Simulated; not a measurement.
**C2H9BOSi: one molecule under many settings**

How do the results and run time of C2H9BOSi respond when the settings are drawn wide?

Method: the settings change from run to run; program: unnamed code, Gaussian basis.

### Step 1. The molecule

An earlier PBE0-D4 in a triple-zeta def2 set relaxation fixed the geometry.

SMILES `COB(C)[SiH3]`, 14 atoms, charge 0, spin multiplicity 1.

Atoms are counted from 1 here; the program's logs count them from 0.

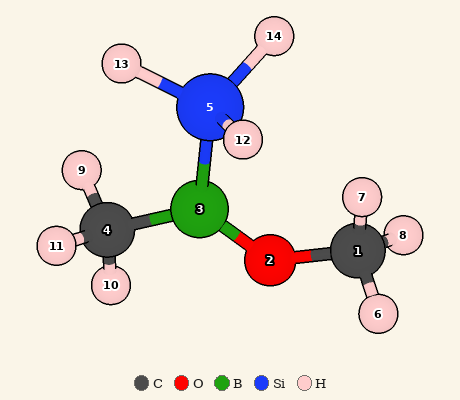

The geometry (carbon dark grey, oxygen red, boron green, silicon blue, hydrogen pink); atoms are numbered from 1 in the order of the file.

### Step 2. CAM-B3LYP/def2-mTZVP

This run has density fitting with def2-universal-jkfit, the search for lower states set to off.

The input, in.yaml:

```yaml
crystal:
  periodic: [false, false, false]
  atoms:
    - {symbol: C, position_ang: [-1.640766, 0.903815, 0.990493]}
    - {symbol: O, position_ang: [-0.664753, 1.142341, 0.002111]}
    - {symbol: B, position_ang: [0.278786, 0.254733, -0.376902]}
    - {symbol: C, position_ang: [1.276271, 0.702213, -1.497572]}
    - {symbol: Si, position_ang: [0.425361, -1.612535, 0.458410]}
    - {symbol: H, position_ang: [-1.546767, 1.662231, 1.770182]}
    - {symbol: H, position_ang: [-1.535363, -0.087112, 1.443025]}
    - {symbol: H, position_ang: [-2.631100, 0.984922, 0.537967]}
    - {symbol: H, position_ang: [1.235029, 0.009274, -2.345813]}
    - {symbol: H, position_ang: [1.084296, 1.714444, -1.860466]}
    - {symbol: H, position_ang: [2.308815, 0.647716, -1.133748]}
    - {symbol: H, position_ang: [0.633162, -1.561472, 1.936548]}
    - {symbol: H, position_ang: [1.570495, -2.363233, -0.127510]}
    - {symbol: H, position_ang: [-0.806265, -2.426638, 0.232174]}
basis:
  gaussian: {orbitals: def2-mTZVP, fitting: {mean_field: def2-universal-jkfit}}
hamiltonian: {xc: {name: CAM-B3LYP}}
scf: {lower_state_search: off}
output: {forces: true}
```

On the command line:

```sh
dft run in.yaml --threads 4 --pin off --events-out ev --progress --plain --max-ram 10444MiB
```

The log of the run (excerpt; [...] marks lines left out):

```text
Functional definition: CAM-B3LYP
  name "CAM-B3LYP"
  cite "Yanai, Tew & Handy, Chem. Phys. Lett. 393, 51 (2004) doi:10.1016/j.cplett.2004.06.011"
  cite "Iikura, Tsuneda, Yanai & Hirao, J. Chem. Phys. 115, 3540 (2001) doi:10.1063/1.1383587"
  cite "Becke, Phys. Rev. A 38, 3098 (1988) doi:10.1103/PhysRevA.38.3098"
  cite "Lee, Yang & Parr, Phys. Rev. B 37, 785 (1988) doi:10.1103/PhysRevB.37.785"
  cite "Vosko, Wilk & Nusair, Can. J. Phys. 58, 1200 (1980) doi:10.1139/p80-159"
[...]
  # Exact exchange under (alpha + beta erf(omega r))/r, Becke's under what is left of 1/r.
[...]
592 factors; integrals over basis functions are off by at most 8.7e-1 eV
592 factors; integrals over basis functions are off by at most 1.4e-5 eV
[...]
mean field -12821.80365600 eV, -471.1925934272 hartree, gradient 1.5e-6 eV, S^2 0.000000; 0 other end points of the search recorded, 0 dependent functions left out
[...]
reference -12821.80381347 eV, -471.1925992142 hartree; 24, 24 occupied and 106, 106 virtual orbitals, 592 factors
Total energy: -12821.80381347 eV, -471.1925992142 hartree
Atom 0 at    -1.640766     0.903815     0.990493 Å, force    -0.269491    -0.014924     0.246519 eV/Å
Atom 1 at    -0.664753     1.142341     0.002111 Å, force     0.190761    -0.039039    -0.148854 eV/Å
Atom 2 at     0.278786     0.254733    -0.376902 Å, force     0.009732    -0.006350    -0.002625 eV/Å
Atom 3 at     1.276271     0.702213    -1.497572 Å, force     0.024531    -0.042109     0.000498 eV/Å
Atom 4 at     0.425361    -1.612535     0.458410 Å, force     0.026493    -0.108798     0.031235 eV/Å
Atom 5 at    -1.546767     1.662231     1.770182 Å, force    -0.018026    -0.066077    -0.057147 eV/Å
Atom 6 at    -1.535363    -0.087112     1.443025 Å, force    -0.042334     0.129566    -0.033546 eV/Å
Atom 7 at    -2.631100     0.984922     0.537967 Å, force     0.074500    -0.008342     0.047931 eV/Å
Atom 8 at     1.235029     0.009274    -2.345813 Å, force     0.018146     0.070921     0.017102 eV/Å
Atom 9 at     1.084296     1.714444    -1.860466 Å, force     0.028971    -0.066472     0.009665 eV/Å
Atom 10 at     2.308815     0.647716    -1.133748 Å, force    -0.042820     0.034587    -0.050970 eV/Å
Atom 11 at     0.633162    -1.561472     1.936548 Å, force    -0.014243    -0.007850    -0.129725 eV/Å
Atom 12 at     1.570495    -2.363233    -0.127510 Å, force    -0.095490     0.058778     0.049428 eV/Å
Atom 13 at    -0.806265    -2.426638     0.232174 Å, force     0.109270     0.066111     0.020488 eV/Å
Dipole moment:    -0.184392     0.112045     0.106730 e Å
Checks for a lower state left out: stability, starts, cluster_reference, orbital_swaps, neighbouring_geometries, increment
```

Wall time 0.7 s (4 threads of Intel Xeon 6975P-C, shared host).

Largest force 0.366 eV/Å, dipole 1.16 D.

### Step 3. PBEsol/6-31++G**

Set apart from the defaults: a grid of angular degree 23, finite nuclei, a point charge of 0.50 e beside it, D3(BJ) with three-body dispersion.

Edit in.yaml of step 2 so:

```diff
@@ -18,5 +18,3 @@
 basis:
-  gaussian: {orbitals: def2-mTZVP, fitting: {mean_field: def2-universal-jkfit}}
-hamiltonian: {xc: {name: CAM-B3LYP}}
-scf: {lower_state_search: off}
-output: {forces: true}
+  gaussian: {orbitals: "6-31++G**", final_grid: {core_spheres: 8, valence_spheres: 7, degree: 23}, nuclear_model: gaussian, point_charges: [{charge: 0.50, position_ang: [5.454, -0.924, -0.833]}]}
+hamiltonian: {xc: {name: PBEsol}, dispersion: d3bjatm}
```

Launched as before.

The log of the run:

```text
Functional definition: PBEsol
  name "PBEsol"
  cite "Perdew et al., Phys. Rev. Lett. 100, 136406 (2008) doi:10.1103/PhysRevLett.100.136406"
  cite "Perdew, Burke & Ernzerhof, Phys. Rev. Lett. 77, 3865 (1996) doi:10.1103/PhysRevLett.77.3865"
  parent pbesol
  exchange = pbesol_x
  correlation = pbesol_c
1514 factors; their error is unknown
mean field evaluation 1: about -12761.6314 eV, gradient 7.9e1 eV
mean field evaluation 2: about -12723.3488 eV, gradient 1.4e2 eV
mean field evaluation 4: about -12776.3529 eV, gradient 1.5e1 eV
mean field evaluation 8: about -12776.7884 eV, gradient 3.0e-1 eV
mean field evaluation 16: about -12776.7125 eV, gradient 3.0e-4 eV
mean field -12776.71248272 eV, -469.5355233730 hartree, gradient 4.7e-5 eV, S^2 0.000000; 0 other end points of the search recorded, 0 dependent functions left out
reference -12776.71258206 eV, -469.5355270238 hartree; 24, 24 occupied and 129, 129 virtual orbitals, 1514 factors
Total energy: -12776.82621496 eV, -469.5397029558 hartree
```

Run time: 0.5 s. Hardware: 4 threads of Intel Xeon 6975P-C, shared host.

### Step 4. wB97X/x2c-TZVPPall

Options: atoms shaken by 0.03 Å.

The input, in.yaml:

```yaml
crystal:
  periodic: [false, false, false]
  atoms:
    - {symbol: C, position_ang: [-1.699387, 0.907836, 0.984708]}
    - {symbol: O, position_ang: [-0.643015, 1.198395, 0.013294]}
    - {symbol: B, position_ang: [0.289187, 0.268267, -0.418650]}
    - {symbol: C, position_ang: [1.247221, 0.717028, -1.509043]}
    - {symbol: Si, position_ang: [0.406256, -1.563729, 0.476817]}
    - {symbol: H, position_ang: [-1.549810, 1.658530, 1.724481]}
    - {symbol: H, position_ang: [-1.546108, -0.057965, 1.430452]}
    - {symbol: H, position_ang: [-2.634762, 1.022258, 0.547736]}
    - {symbol: H, position_ang: [1.218831, -0.034806, -2.321219]}
    - {symbol: H, position_ang: [1.109527, 1.711436, -1.889890]}
    - {symbol: H, position_ang: [2.277766, 0.651175, -1.141694]}
    - {symbol: H, position_ang: [0.615793, -1.562148, 1.885572]}
    - {symbol: H, position_ang: [1.547393, -2.338995, -0.147175]}
    - {symbol: H, position_ang: [-0.821167, -2.428162, 0.245751]}
basis:
  gaussian: {orbitals: x2c-TZVPPall}
hamiltonian: {xc: {name: wB97X}}
```

The command is unchanged.

The log of the run (excerpt; [...] marks lines left out):

```text
Functional definition: wB97X
  name "wB97X"
  cite "Chai & Head-Gordon, J. Chem. Phys. 128, 084106 (2008) doi:10.1063/1.2834918"
  cite "Becke, J. Chem. Phys. 107, 8554 (1997) doi:10.1063/1.475007"
[...]
  # The coefficients of nought are those of the uniform gas.
[...]
      + exact_x_lr(omega)
[...]
      + integral(e_c_pw_opposite_spin*poly(b97_u_opposite, 1, cos1, cos2, cos3, cos4))
1514 factors; their error is unknown
392 factors; integrals over basis functions are off by at most 1.2e-5 eV
[...]
mean field -12842.21172324 eV, -471.9425760654 hartree, gradient 3.3e-5 eV, S^2 0.000000; 0 other end points of the search recorded, 0 dependent functions left out
reference -12842.21168155 eV, -471.9425745331 hartree; 24, 24 occupied and 268, 268 virtual orbitals, 1514 factors
Total energy: -12842.21168155 eV, -471.9425745331 hartree
Relativity: scalar
```

Run time: 4.3 s. Hardware: 4 threads of Intel Xeon 6975P-C, shared host; peak memory 0.78 GiB.

### Step 5. wB97M-V/def2-SVP

Set apart from the defaults: atoms shaken by 0.03 Å.

The input, in.yaml:

```yaml
crystal:
  periodic: [false, false, false]
  atoms:
    - {symbol: C, position_ang: [-1.638327, 0.895543, 0.997394]}
    - {symbol: O, position_ang: [-0.644601, 1.189042, 0.051402]}
    - {symbol: B, position_ang: [0.297102, 0.251148, -0.367810]}
    - {symbol: C, position_ang: [1.231976, 0.706551, -1.516064]}
    - {symbol: Si, position_ang: [0.452971, -1.651270, 0.444349]}
    - {symbol: H, position_ang: [-1.568812, 1.676747, 1.745670]}
    - {symbol: H, position_ang: [-1.484530, -0.128735, 1.462546]}
    - {symbol: H, position_ang: [-2.608516, 1.007391, 0.553721]}
    - {symbol: H, position_ang: [1.211238, 0.013959, -2.361948]}
    - {symbol: H, position_ang: [1.054360, 1.751797, -1.867185]}
    - {symbol: H, position_ang: [2.284838, 0.621432, -1.141852]}
    - {symbol: H, position_ang: [0.567811, -1.490117, 1.951405]}
    - {symbol: H, position_ang: [1.582873, -2.341764, -0.142934]}
    - {symbol: H, position_ang: [-0.802649, -2.367109, 0.217025]}
basis:
  gaussian: {orbitals: def2-SVP}
hamiltonian: {xc: {name: wB97M-V}}
output: {forces: true}
```

The command is unchanged.

The log of the run (excerpt; [...] marks lines left out):

```text
Functional definition: wB97M-V
  name "wB97M-V"
  cite "Mardirossian & Head-Gordon, J. Chem. Phys. 144, 214110 (2016) doi:10.1063/1.4952647"
  cite "Becke, J. Chem. Phys. 107, 8554 (1997) doi:10.1063/1.475007"
  cite "Vydrov & Van Voorhis, J. Chem. Phys. 133, 244103 (2010) doi:10.1063/1.3521275"
  # Of w^i u^j: cxij and so on, Table III.
[...]
  gx(w, u) = 1 - cx + cx01*u + cx10*w
  gss(w, u) = css00 + css04*u^4 + css10*w + css20*w^2 + css43*w^4*u^3
  gos(w, u) = cos00 + cos10*w + (cos20 + cos21*u)*w^2 + (cos60 + cos61*u)*w^6
[...]
      + integral(e_c_pw_mod_opposite_spin*gos(b97_w_opposite, b97_u_opposite)) + vv10(b, c)
1195 factors; integrals over basis functions are off by at most 1.4e-3 eV
379 factors; integrals over basis functions are off by at most 8.3e-6 eV
[...]
Atom 4 at     0.452971    -1.651270     0.444349 Å, force    -0.485464     1.531467     0.713467 eV/Å
Atom 5 at    -1.568812     1.676747     1.745670 Å, force    -0.052072     0.137512     0.753176 eV/Å
Atom 6 at    -1.484530    -0.128735     1.462546 Å, force    -0.404624     0.996583    -0.344586 eV/Å
Atom 7 at    -2.608516     1.007391     0.553721 Å, force    -0.901500    -0.270875    -0.493803 eV/Å
Atom 8 at     1.211238     0.013959    -2.361948 Å, force    -0.136059    -0.164019    -0.267808 eV/Å
Atom 9 at     1.054360     1.751797    -1.867185 Å, force     0.061940    -0.566461     0.171327 eV/Å
Atom 10 at     2.284838     0.621432    -1.141852 Å, force    -0.384358     0.165910    -0.192015 eV/Å
Atom 11 at     0.567811    -1.490117     1.951405 Å, force     0.166485    -0.267954    -0.413196 eV/Å
Atom 12 at     1.582873    -2.341764    -0.142934 Å, force     0.580503    -0.494198    -0.172929 eV/Å
Atom 13 at    -0.802649    -2.367109     0.217025 Å, force    -0.376581    -0.465502    -0.132125 eV/Å
Dipole moment:    -0.130731     0.021222     0.068009 e Å
```

It took 2.9 s on 4 threads of Intel Xeon 6975P-C, shared host; peak memory 0.38 GiB.

Largest force 1.936 eV/Å, dipole 0.72 D.

### Step 6. PBE-QIDH/ANO-RCC-VTZP

Set apart from the defaults: charge -1, multiplicity 2.

The input, in.yaml:

```yaml
crystal:
  periodic: [false, false, false]
  atoms:
    - {symbol: C, position_ang: [-1.640766, 0.903815, 0.990493]}
    - {symbol: O, position_ang: [-0.664753, 1.142341, 0.002111]}
    - {symbol: B, position_ang: [0.278786, 0.254733, -0.376902]}
    - {symbol: C, position_ang: [1.276271, 0.702213, -1.497572]}
    - {symbol: Si, position_ang: [0.425361, -1.612535, 0.458410]}
    - {symbol: H, position_ang: [-1.546767, 1.662231, 1.770182]}
    - {symbol: H, position_ang: [-1.535363, -0.087112, 1.443025]}
    - {symbol: H, position_ang: [-2.631100, 0.984922, 0.537967]}
    - {symbol: H, position_ang: [1.235029, 0.009274, -2.345813]}
    - {symbol: H, position_ang: [1.084296, 1.714444, -1.860466]}
    - {symbol: H, position_ang: [2.308815, 0.647716, -1.133748]}
    - {symbol: H, position_ang: [0.633162, -1.561472, 1.936548]}
    - {symbol: H, position_ang: [1.570495, -2.363233, -0.127510]}
    - {symbol: H, position_ang: [-0.806265, -2.426638, 0.232174]}
basis:
  gaussian: {orbitals: ANO-RCC-VTZP}
total_charge: -1
magnetization: {spin_polarized: true, initial_magnetization: 1}
hamiltonian: {xc: {name: PBE-QIDH}}
output: {forces: true}
```

The command is unchanged.

The log of the run (excerpt; [...] marks lines left out):

```text
Functional definition: PBE-QIDH
  name "PBE-QIDH"
  cite "Brémond, Sancho-García, Pérez-Jiménez & Adamo, J. Chem. Phys. 141, 031101 (2014) doi:10.1063/1.4890314"
  cite "Perdew, Burke & Ernzerhof, Phys. Rev. Lett. 77, 3865 (1996) doi:10.1103/PhysRevLett.77.3865"
[...]
1596 factors; integrals over basis functions are off by at most 1.2e-3 eV
[...]
mean field -12822.22086044 eV, -471.2079254076 hartree, gradient 2.2e-6 eV, S^2 0.750234; 6 other end points of the search recorded, 0 dependent functions left out
9 core orbitals not correlated: weight in the atoms' cores, before any rotation towards them, 1.000 or more for the frozen orbitals, at most 0.000 for the correlated occupied ones
reference -12822.22087785 eV, -471.2079260476 hartree; 16, 15 occupied and 255, 256 virtual orbitals, 1596 factors
second order -25.71510655 eV of doubles, -0.00000000 eV of singles
[...]
Atom 4 at     0.425361    -1.612535     0.458410 Å, force    -0.086718    -0.033538     0.092042 eV/Å
Atom 5 at    -1.546767     1.662231     1.770182 Å, force    -0.013456    -0.128608    -0.109906 eV/Å
Atom 6 at    -1.535363    -0.087112     1.443025 Å, force    -0.016206     0.181889    -0.084006 eV/Å
Atom 7 at    -2.631100     0.984922     0.537967 Å, force     0.148584    -0.024975     0.073842 eV/Å
Atom 8 at     1.235029     0.009274    -2.345813 Å, force    -0.019650     0.091947     0.120299 eV/Å
Atom 9 at     1.084296     1.714444    -1.860466 Å, force     0.007702    -0.129645     0.061431 eV/Å
Atom 10 at     2.308815     0.647716    -1.133748 Å, force    -0.149915     0.013944    -0.025714 eV/Å
Atom 11 at     0.633162    -1.561472     1.936548 Å, force     0.017292    -0.005165    -0.059696 eV/Å
Atom 12 at     1.570495    -2.363233    -0.127510 Å, force     0.015172    -0.007630    -0.009775 eV/Å
Atom 13 at    -0.806265    -2.426638     0.232174 Å, force     0.054907     0.017184    -0.009769 eV/Å
Dipole moment:     0.567776    -0.070213    -0.461901 e Å
```

It took 57 s on 4 threads of Intel Xeon 6975P-C, shared host; peak memory 1.7 GiB.

Largest force 0.400 eV/Å, ⟨S²⟩ 0.750.

[end of part 1 of 2]
